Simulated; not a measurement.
# CoO: altered inputs and their outcomes

The task, for CoO: alter the input in ways that users do by mistake, and trace each outcome to its cause.

Method: DFT PBE, scalar-relativistic, plane waves, PAW.

1 further run of the same task is left out (set aside as unsound or not needed).

**1. The starting structure**

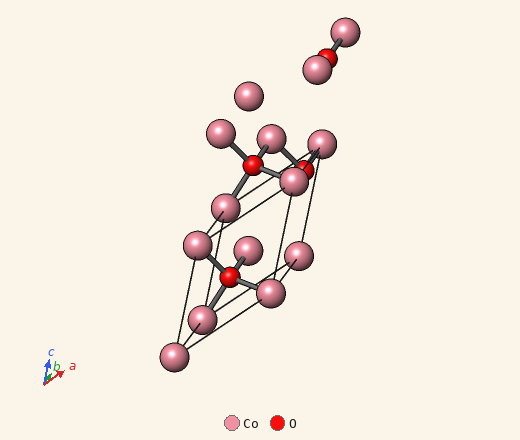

Start, viewed slightly off an axis; cobalt pink, oxygen red. 1×1×2 cells are drawn. Atoms on the faces are drawn again on the opposite ones.

Structure file:

```xyz
4
Lattice="1.6022 0.9250 5.1329 -1.6022 0.9250 5.1329 0.0000 -1.8501 5.1329" Properties=species:S:1:pos:R:3 pbc="T T T"
Co    0.0000    0.0000   15.3909
Co    0.0000    0.0000    7.6916
O     0.0000    0.0000    5.7822
O     0.0000    0.0000   13.4821
```

Source of the structure: the Materials Project (structure only). It is taken as it stands there.

**2. The base input**

The input, input.yaml:

```yaml
crystal:
  lattice:
    - [1.6022198417, 0.9250420569, 5.1329417806]
    - [-1.6022198417, 0.9250420569, 5.1329417806]
    - [0.0, -1.8500841138, 5.1329417806]
  atoms:
    - { symbol: Co, position: [0.99948773, 0.99948773, 0.99948773], spin: -2.27 }
    - { symbol: Co, position: [0.49949059, 0.49949059, 0.49949059], spin: 2.27 }
    - { symbol: O, position: [0.37549553, 0.37549553, 0.37549553], spin: -0.16 }
    - { symbol: O, position: [0.8755255, 0.8755255, 0.8755255], spin: 0.16 }
basis:
  ecutwfc: 420
kpoints:
  mp_grid: { grid: [12, 12, 12] }
hamiltonian:
  xc: pbe
scf:
  occupations: { method: gaussian, width: 0.01 }
output:
  forces: true
  stress: true
  eigenvalues: true
  populations: true
magnetization:
  spin_polarized: true
```

Its results, from an earlier run: -2846.2630 eV/atom at zero smearing, pressure -0.89 GPa, largest force 0.140 eV/Å, gap on the mesh 0.06 eV, site moments Co -2.07, Co +2.07, O -0.14, O +0.14 μB, in 13 SCF cycles and 52 s.

Besides its fault, a trial may differ from the base in small things (no populations, a cap on cycles, a coarser mesh, a wider smearing) that keep it short.

**3. Trial 1: the input is changed**

The input, input.yaml:

```yaml
crystal:
  lattice:
    - [1.6022198417, 0.9250420569, 5.1329417806]
    - [-1.6022198417, 0.9250420569, 5.1329417806]
    - [0.0, -1.8500841138, 5.1329417806]
  atoms:
    - { symbol: Co, position: [0.8755255, 0.8755255, 0.8755255], spin: -2.27 }
    - { symbol: Co, position: [0.49949059, 0.49949059, 0.49949059], spin: 2.27 }
    - { symbol: O, position: [0.37549553, 0.37549553, 0.37549553], spin: -0.16 }
    - { symbol: O, position: [0.99948773, 0.99948773, 0.99948773], spin: 0.16 }
basis:
  ecutwfc: 420
kpoints:
  mp_grid: { grid: [12, 12, 12] }
hamiltonian:
  xc: pbe
scf:
  occupations: { method: gaussian, width: 0.1 }
  max_iter: 64
output:
  forces: true
  stress: true
  eigenvalues: true
  populations: true
magnetization:
  spin_polarized: true
```

Started as:

```sh
$ dft run input.yaml --threads 1 --pin off --max-ram 2560MiB --backend cpu --events-out ev --progress --plain --runs-dir out
```

Output:

```text
Warning: RAYON_NUM_THREADS=1 ignored (pool sized by the plan → 1); use --threads N
basis.fft_grid_basis auto: the FFT boxes are laid along the combinations [[1, 0, -1], [0, 1, -1], [0, 0, 1]] of the cell's own vectors, 3.204, 3.204 and 5.456 Å long. The dense box has 24×24×40 points. Along the cell's own vectors, as sized, it would have 40×40×40, 2.78 times as many. Of the 6 symmetry operations that the crystal satisfies within crystal.symmetry.tolerance (time reversal apart; of a slab, those that keep its plane) the dense box along the cell's own vectors carries 6, and the one as laid loses 4 of those. basis.fft_grid_basis: typed keeps the cell's own vectors: state it where this run's energies or levels are differenced outside the engine with another run's, or held beside a run that keeps those vectors.
Engine: dft, x86_64-unknown-linux-gnu
Pseudopotentials: kind: paw
Pseudopotential: Co, paw, valence charge 17, recommended cutoff 420 eV (normal), Co.paw
Pseudopotential: O, paw, valence charge 6, recommended cutoff 420 eV (normal), O.paw
Functional definition: PBE
  parameter kappa = 0.804
  parameter beta = 0.06672455060314922
  exchange = pbe_x(kappa = kappa, mu = beta*pi^2/3)
  correlation = pbe_c(beta = beta)
Crystal: 4 atoms, lattice volume = 45.646 Å³
Basis set: ecut = 420 eV, 911 PW (Γ), FFT grids on a1−a3, a2−a3, a3, exchange–correlation on 48×48×80 points (8 copies of the dense FFT grid, shifted against one another)
Bands: 31, of which v1, the nominal top of the filled ones, is band 23 counted from 1 (22 counted from 0)
Symmetry: 6 space group operations
Space group: R3m (ITA 160), of the structure as read, at distance tolerance 3.6e-5 Å
Magnetic group: BNS 160.65 (UNI 1295), of the structure as read, at distance tolerance 3.6e-5 Å
k-points: 189 of 1728 (time reversal used)
Non-local potential: Co, projectors of the file, l = 0: 3, l = 1: 2, l = 2: 3, l = 3: 1
Non-local potential: O, projectors of the file, l = 0: 2, l = 1: 2, l = 2: 1
PAW form: soft (Blöchl's): semilocal exchange-correlation on the pseudo side does not see the compensation charge
PAW one-centre angular grid: Co, 590 points (default); XC on 64 Gauss nodes
PAW one-centre angular grid: O, 110 points (default); XC on 64 Gauss nodes
Initial density: superposition of atomic densities (chi_scale 0.1, normalization cell, long waves kept (reshape's long-wave potential 0.99 eV rms))
Starting moments: Σ|m| = 4.86 μB on 4 of 4 sites
Starting magnetic order: compensated ferrimagnet; no operation exchanges its spin sublattices
Initial wavefunctions: pseudopotential atomic-orbital guess
Functional: x = pbe(κ = 0.804, μ = 0.2195149727645171), c = pbe(β = 0.06672455060314922)
SCF iter   1: F=—  HF=-11381.482254 eV  |F-HF|=—  |Δ(HF+E_count)|=         —  Δρ=2.88e-1 (↑2.88e-1 ↓2.88e-1)  dr2=1.63e2  dr2_m=1.42e1  M=-0.001 μB ∫|m|=0.879 μB  β_m=0.30  ethr=3.10e-3  ⟨swp⟩=6.1  Hψ=52366  notcnv=0  defer=206
Mixer restart at iter 1: flushing history
preconditioner: auto → Kerker (q_TF=auto, 2.732 Å⁻¹)  [metal: Δε(μ)=0.003 eV  Ē_g=9.007 eV  σ=0.100 eV  W_gap=0.02  n_scr=16 (ndim 8)  ℏωp=30.1 eV  f_vac=0.015  D(μ)=5.65/eV (n_scr^D=90)]
spin=Collinear: Kerker preconditioning applied to the charge; magnetization (m = ρ↑ − ρ↓) channel mixes plain (no charge-response kernel on spin).
SCF iter   2: F=—  HF=-11384.759266 eV  |F-HF|=—  |Δ(HF+E_count)|=    3.28e0  Δρ=1.67e-1 (↑1.67e-1 ↓1.67e-1)  dr2=6.08e1  dr2_m=7.84e0  M=0.001 μB ∫|m|=0.756 μB  β_m=0.47  ethr=3.10e-3  ⟨swp⟩=3.5  Hψ=28399  notcnv=0  defer=640
SCF iter   3: F=—  HF=-11378.451371 eV  |F-HF|=—  |Δ(HF+E_count)|=    6.31e0  Δρ=7.74e-2 (↑7.74e-2 ↓7.59e-2)  dr2=1.84e1  dr2_m=1.13e0  M=0.022 μB ∫|m|=0.280 μB  β_m=0.50  ethr=3.10e-3  ⟨swp⟩=3.3  Hψ=25491  notcnv=0  defer=764
SCF iter   4: F=—  HF=-11374.757106 eV  |F-HF|=—  |Δ(HF+E_count)|=         —  Δρ=9.04e-2 (↑4.41e-2 ↓9.04e-2)  dr2=3.42e0  dr2_m=6.78e-1  M=0.718 μB ∫|m|=0.774 μB  β_m=0.50  ethr=3.10e-3  ⟨swp⟩=3.5  Hψ=24400  notcnv=0  defer=786
Mixer restart at iter 4: flushing history
SCF iter   5: F=—  HF=-11376.688841 eV  |F-HF|=—  |Δ(HF+E_count)|=    1.93e0  Δρ=5.21e-2 (↑3.19e-2 ↓5.21e-2)  dr2=8.10e-1  dr2_m=5.45e-1  M=0.928 μB ∫|m|=1.094 μB  β_m=0.75  ethr=3.10e-3  ⟨swp⟩=2.5  Hψ=23199  notcnv=0  defer=626
SCF iter   6: F=—  HF=-11377.667295 eV  |F-HF|=—  |Δ(HF+E_count)|=   9.78e-1  Δρ=5.02e-2 (↑5.02e-2 ↓3.26e-2)  dr2=2.19e0  dr2_m=3.65e-2  M=0.894 μB ∫|m|=1.002 μB  β_m=0.62  ethr=1.76e-3  ⟨swp⟩=2.1  Hψ=22807  notcnv=0  defer=671
SCF iter   7: F=—  HF=-11377.416851 eV  |F-HF|=—  |Δ(HF+E_count)|=   2.50e-1  Δρ=1.04e-2 (↑1.04e-2 ↓8.16e-3)  dr2=9.50e-2  dr2_m=9.54e-3  M=1.078 μB ∫|m|=1.400 μB  β_m=0.81  ethr=1.76e-3  ⟨swp⟩=3.0  Hψ=23239  notcnv=0  defer=671
SCF iter   8: F=—  HF=-11377.458984 eV  |F-HF|=—  |Δ(HF+E_count)|=   4.21e-2  Δρ=1.90e-2 (↑1.90e-2 ↓2.11e-3)  dr2=1.32e-1  dr2_m=3.56e-2  M=1.141 μB ∫|m|=1.608 μB  β_m=0.90  ethr=2.06e-4  ⟨swp⟩=2.1  Hψ=22317  notcnv=0  defer=687
[... 2 lines left out ...]
SCF iter  11: F=—  HF=-11377.462971 eV  |F-HF|=—  |Δ(HF+E_count)|=   1.07e-4  Δρ=8.87e-4 (↑8.26e-4 ↓8.87e-4)  dr2=8.19e-4  dr2_m=2.49e-5  M=1.136 μB ∫|m|=1.654 μB  β_m=0.76  ethr=1.41e-6  ⟨swp⟩=2.0  Hψ=21398  notcnv=0  defer=709
SCF iter  12: F=—  HF=-11377.462953 eV  |F-HF|=—  |Δ(HF+E_count)|=   1.82e-5  Δρ=5.58e-4 (↑5.58e-4 ↓5.00e-4)  dr2=1.90e-4  dr2_m=7.58e-5  M=1.134 μB ∫|m|=1.654 μB  β_m=0.70  ethr=1.41e-6  ⟨swp⟩=2.1  Hψ=16370  notcnv=0  defer=709
SCF iter  13: F=—  HF=-11377.463018 eV  |F-HF|=—  |Δ(HF+E_count)|=   6.54e-5  Δρ=7.46e-5 (↑7.46e-5 ↓6.17e-5)  dr2=8.26e-6  dr2_m=3.85e-7  M=1.137 μB ∫|m|=1.665 μB  β_m=0.85  ethr=4.13e-7  ⟨swp⟩=2.0  Hψ=16964  notcnv=0  defer=709
SCF iter  14: F=—  HF=-11377.462941 eV  |F-HF|=—  |Δ(HF+E_count)|=   7.77e-5  Δρ=5.25e-5 (↑2.51e-5 ↓5.25e-5)  dr2=9.38e-7  dr2_m=4.90e-7  M=1.137 μB ∫|m|=1.666 μB  β_m=0.92  ethr=1.80e-8  ⟨swp⟩=2.0  Hψ=17305  notcnv=0  defer=709
SCF iter  15: F=—  HF=-11377.462941 eV  |F-HF|=—  |Δ(HF+E_count)|=   8.13e-7  Δρ=3.32e-5 (↑3.32e-5 ↓1.10e-5)  dr2=1.87e-7  dr2_m=1.91e-7  M=1.137 μB ∫|m|=1.664 μB  β_m=0.96  ethr=2.04e-9  ⟨swp⟩=2.0  Hψ=17036  notcnv=0  defer=709
SCF iter  16: F=—  HF=-11377.462941 eV  |F-HF|=—  |Δ(HF+E_count)|=   6.40e-9  Δρ=1.50e-5 (↑1.50e-5 ↓8.96e-6)  dr2=1.46e-7  dr2_m=2.36e-8  M=1.137 μB ∫|m|=1.664 μB  β_m=0.98  ethr=4.06e-10  ⟨swp⟩=2.2  Hψ=17490  notcnv=0  defer=709
SCF iter  17: F=—  HF=-11377.462941 eV  |F-HF|=—  |Δ(HF+E_count)|=   3.68e-9  Δρ=9.01e-6 (↑9.01e-6 ↓4.61e-6)  dr2=4.40e-8  dr2_m=7.46e-9  M=1.137 μB ∫|m|=1.664 μB  β_m=0.85  ethr=3.16e-10  ⟨swp⟩=1.0  Hψ=11718  notcnv=0  defer=709
iter 18 met the thresholds in force, and the SCF goes on: an eigenvalue changes by 1.06 meV, over its tolerance of 0.50 meV (output.eigenvalues, Limitations)
SCF iter  18: F=-11377.462941 eV  HF=-11377.462941 eV  |F-HF|=3.15e-8  |Δ(HF+E_count)|=   6.26e-9  Δρ=4.66e-6 (↑4.38e-6 ↓4.66e-6)  dr2=3.45e-8  dr2_m=2.09e-10  M=1.137 μB ∫|m|=1.664 μB  β_m=0.84  ethr=9.58e-11  ⟨swp⟩=8.9  Hψ=51941  notcnv=0
SCF iter  19: F=-11377.462941 eV  HF=-11377.462941 eV  |F-HF|=6.16e-9  |Δ(HF+E_count)|=   1.11e-9  Δρ=2.72e-6 (↑1.76e-6 ↓2.72e-6)  dr2=7.05e-9  dr2_m=1.23e-10  M=1.137 μB ∫|m|=1.664 μB  ethr=7.51e-11  ⟨swp⟩=1.8  Hψ=27093  notcnv=0
SCF 1 converged in 19 iterations: F = -11377.462941 eV  dr2 = 7.05e-9
WARN: the starting moments were not kept: 2 of 4 ended reversed and 2 kept their direction, counting a site from 0.1 of the cell's largest site moment. The largest reversed, site 0 (counted from 0, in the order of the report's site_moments_mub), started with -2.27 μB and closes at +6.6e-1 μB in its sphere. The starting moments cancel, and the net magnetisation is 1.2e0 μB in size, over 0.1 of its absolute magnetisation of 1.6e0 μB. The SCF closed on another magnetic arrangement than the starting moments describe; that does not show which of the two is lower. To try another start: change the starting moments (crystal.atoms[].spin, magnetization.per_species, magnetization.initial_magnetization, or on a non-collinear deck that types none of these the spinor_matrix: blocks that start its atoms; where the total moment is fixed, keep their sum and leave initial_magnetization as it is; typed ones take the place of any that the run laid by itself, positive ones on a crystal's lanthanoids without a Hubbard term where scf.initial_density.shell_occupations: [] is typed); see also scf.mixing.spin_hold.
SCF converged after 19 iterations
an eigenvalue changed by more than its tolerance at an iteration that met the thresholds in force, so the SCF went on 1 time: the last check found none over its tolerance
Magnetization: 1.1366 μB (23.5683 up, 22.4317 down)
Absolute magnetization: 1.6652 μB (∫|ρ↑−ρ↓|, with the PAW one-centre terms)
Spin contamination: 0.1079 ħ² per cell (⟨S²⟩ above its minimum at these occupations)
Per-site moments (μB) at R_I (Å): [(0.6618929779702148, 0.7874100006093925), (0.6623839746323422, 0.7876185372767301), (-0.1061497700842299, 0.7876185372767301), (-0.10623133666385713, 0.7874100006093925)]
Free energy (F): -11377.462941 eV
Harris-Foulkes:  -11377.462941 eV  (|F-HF|=6.16e-9)
Internal energy: -11377.443329 eV  (E = F + TS)
E sigma→0 (E₀):  -11377.453135 eV
Entropy (-TS):   -0.019613 eV (-4.903 meV/atom)
Fermi energy:    10.125901 eV
--- Per-component energies (eV) ---
  E_band       = -780.945880
  E_kinetic    = 1255.691778
  E_local      = -8908.206558  (includes V_loc(G=0)·N_el)
  E_nonlocal   = 1013.629146
  E_hartree    = 3756.927282
  E_xc         = -462.446302
  E_vxc        = -594.440852  (∫ρ·V_xc dr)
  E_paw        = -3351.199320  (= ΣΔE_a)
  E_vpaw       = -1061.479307  (= ΣTr[D̂ρ^β])
  E_aug_tail   = 0.004706  (compensation charges beyond the density's cutoff)
  E_ewald      = -4681.844062
  E_smearing   = -0.019613  (= −TS)
  E_closure    = -0.000000  (closes the sum)
  Σ components = -11377.462941   (vs F -11377.462941, Δ=0.00e0)
--- Forces (eV/Å), atoms counted from 1 ---
  atom   1  Co     0.00000000     0.00000000     6.72645232
  atom   2  Co     0.00000000     0.00000000    -6.72811188
  atom   3  O      0.00000000     0.00000000     2.87411962
  atom   4  O     -0.00000000    -0.00000000    -2.87258892
  max |Σ_I F_I| component: 1.29e-4 eV/Å
--- Stress (GPa, compression-positive) ---
       36.285487       0.000000       0.000000
        0.000000      36.285487       0.000000
       -0.000000       0.000000     -18.344733
  P = ⅓ Tr σ = 18.0754 GPa (180.754 kbar)
--- Band table (eV; the first three rows and the last of 378) ---
  k-point 0 ↑: bands = ["-86.1682", "-85.7195", "-49.6913", "-49.6913", "-49.2743", "-49.2710", "-48.8096", "-48.8096", "-10.1613", "-5.5283", "4.1921", "5.6851", "5.6851", "5.6890", "5.8428", "5.8428", "5.9641", "6.4509", "6.4509", "7.0813", "8.7041", "8.7041", "9.8024", "9.8024", "10.3694", "10.3694", "10.9385", "17.0400", "21.3835", "24.2744", "24.2744"]
  k-point 1 ↑: bands = ["-86.1611", "-85.7260", "-49.6981", "-49.6928", "-49.2846", "-49.2595", "-48.8104", "-48.8029", "-10.0971", "-5.6017", "4.3134", "5.1292", "5.5219", "5.7231", "5.9747", "6.0413", "6.1587", "6.4093", "6.6225", "7.1785", "8.5506", "8.7648", "9.6949", "9.7862", "10.3324", "10.4754", "11.0516", "17.0515", "21.5052", "22.8339", "23.2380"]
  k-point 2 ↑: bands = ["-86.1407", "-85.7450", "-49.7163", "-49.6952", "-49.3130", "-49.2284", "-48.8136", "-48.7851", "-9.9090", "-5.8172", "4.4887", "4.8469", "5.3332", "5.5958", "5.9357", "6.1692", "6.2643", "6.4815", "6.8974", "7.5663", "8.2386", "8.8824", "9.5168", "9.7395", "10.3183", "10.6689", "11.2461", "17.0274", "20.5473", "21.8073", "22.0524"]
  k-point 188 ↓: bands = ["-85.3232", "-84.8690", "-48.8528", "-48.8528", "-48.5011", "-48.4979", "-47.9507", "-47.9507", "-10.3060", "-5.7868", "3.6440", "5.6432", "5.6432", "6.1304", "6.2662", "6.6732", "6.6732", "6.7137", "6.7137", "8.2070", "9.1930", "9.1930", "10.0626", "10.0626", "10.8762", "10.8762", "11.4698", "15.2328", "24.1642", "24.6691", "24.6691"]
--- Löwdin populations: 4 sites ---
  site symbol       q [e]    m [muB]
     0     Co     16.5710     0.6923
     1     Co     16.5711     0.6928
     2      O      6.2671    -0.1149
     3      O      6.2670    -0.1150
  spilling = 0.007037 (of n_electrons = 46.000000)
```

Wall time 76 s (1 thread of Intel Xeon Platinum 8488C (Sapphire Rapids), shared host); peak memory 0.72 GiB.

**Diagnosis.** The run ends without an error, yet its numbers are not those of the crystal and state that were meant. The fault is two atoms' positions swapped. Two unlike atoms sit on each other's sites. It gives an energy at zero smearing 1.90 eV per atom above the sound run's, a pressure of 18.1 GPa against -0.9, a largest force of 6.73 eV/Å against 0.14, no gap against 0.06 eV and site moments Co +0.66 (×2), O -0.11 (×2) μB against Co -2.07, Co +2.07, O -0.14. The cure is the atoms on their own sites.

**4. Trial 2: an altered input**

The input, input.yaml:

```yaml
crystal:
  lattice:
    - [1.6022198417, 0.9250420569, 5.1329417806]
    - [-1.6022198417, 0.9250420569, 5.1329417806]
    - [0.0, -1.8500841138, 5.1329417806]
  atoms:
    - { symbol: Co, position: [0.99948773, 0.99948773, 0.99948773] }
    - { symbol: Co, position: [0.49949059, 0.49949059, 0.49949059] }
    - { symbol: O, position: [0.37549553, 0.37549553, 0.37549553] }
    - { symbol: O, position: [0.8755255, 0.8755255, 0.8755255] }
basis:
  ecutwfc: 420
kpoints:
  mp_grid: { grid: [12, 12, 12] }
hamiltonian:
  xc: pbe
scf:
  occupations: { method: gaussian, width: 0.01 }
output:
  forces: true
  stress: true
  eigenvalues: true
```

Started as:

```sh
$ dft run input.yaml --threads 1 --pin off --max-ram 2560MiB --backend cpu --events-out ev --progress --plain --runs-dir out
```

Output, cut to the lines that bear on the results:

```text
Warning: RAYON_NUM_THREADS=1 ignored (pool sized by the plan → 1); use --threads N
[...]
Pseudopotentials: kind: paw
Pseudopotential: Co, paw, valence charge 17, recommended cutoff 420 eV (normal), Co.paw
Pseudopotential: O, paw, valence charge 6, recommended cutoff 420 eV (normal), O.paw
Functional definition: PBE
[...]
Crystal: 4 atoms, lattice volume = 45.646 Å³
Basis set: ecut = 420 eV, 911 PW (Γ), FFT grids on a1−a3, a2−a3, a3, exchange–correlation on 48×48×80 points (8 copies of the dense FFT grid, shifted against one another)
Bands: 28, of which v1, the nominal top of the filled ones, is band 23 counted from 1 (22 counted from 0)
Symmetry: 6 space group operations
Space group: R3m (ITA 160), of the structure as read, at distance tolerance 3.6e-5 Å
k-points: 189 of 1728 (time reversal used)
[...]
SCF iter   1: F=—  HF=-11384.079132 eV  |F-HF|=—  |Δ(HF+E_count)|=         —  Δρ=5.68e-3  dr2=3.43e-3  ethr=1.77e-3  ⟨swp⟩=5.4  Hψ=19777  notcnv=0
[...]
SCF iter   7: F=-11384.080285 eV  HF=-11384.080285 eV  |F-HF|=2.40e-8  |Δ(HF+E_count)|=   2.81e-7  Δρ=1.06e-5  dr2=1.55e-8  ethr=2.17e-10  ⟨swp⟩=4.9  Hψ=23015  notcnv=0
[...]
SCF converged after 7 iterations
Free energy (F): -11384.080285 eV
[...]
E sigma→0 (E₀):  -11384.080180 eV
Entropy (-TS):   -0.000210 eV (-0.053 meV/atom)
Fermi energy:    11.215328 eV
[...]
--- Forces (eV/Å), atoms counted from 1 ---
  atom   1  Co     0.00000000    -0.00000000     0.19497699
  atom   2  Co    -0.00000000    -0.00000000     0.19179085
  atom   3  O      0.00000000     0.00000000    -0.19164608
  atom   4  O      0.00000000     0.00000000    -0.19516289
[...]
--- Stress (GPa, compression-positive) ---
      -15.153827       0.000000       0.000000
        0.000000     -15.153827      -0.000000
        0.000000      -0.000000     -12.629850
  P = ⅓ Tr σ = -14.3125 GPa (-143.125 kbar)
--- Band table (eV; the first three rows and the last of 189) ---
[... band rows left out ...]
[...]
```

Run time: 12 s. Hardware: 1 thread of Intel Xeon Platinum 8488C (Sapphire Rapids), shared host; peak memory 0.51 GiB.

**Diagnosis.** The run finishes without an error. The fault is no spin polarisation on a magnet. Without spin the run can't find the magnetic state. It gives an energy at zero smearing 243 meV per atom above the sound run's, a pressure of -14.3 GPa against -0.9, a largest force of 0.20 eV/Å against 0.14, no gap against 0.06 eV and site moments none over 0.05 μB against Co -2.07, Co +2.07, O -0.14. The cure is spin polarisation with moments.

[end of part 1 of 2]
